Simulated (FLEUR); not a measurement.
# Magnetic order in a calculation of Fe

C factor at fixed volume 1.03 on the database's cell (Fe) in the tetragonal space group I4/mmm. Collinear spins, PBE in FLEUR. Arrows show the moments; their direction in space is only a way to draw them. Thin lines mark a cell that repeats in the calculation.

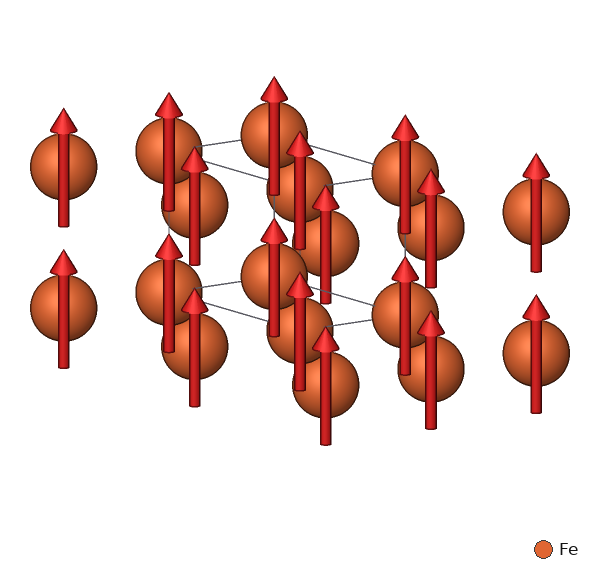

The Fe atoms carry 2.35 μB each, as FLEUR attributes them to the atoms. The cell that ran holds one such atom, so the moments of all Fe atoms are parallel by construction. One run doesn't tell whether another order has a lower energy.

Cost of the run (FLEUR, SCF, PBE, LAPW, spin-polarised, Fe, 1 atom, k-mesh 14×14×14): 98 s of wall time on 4 MPI ranks of Arm Neoverse V1, shared host.
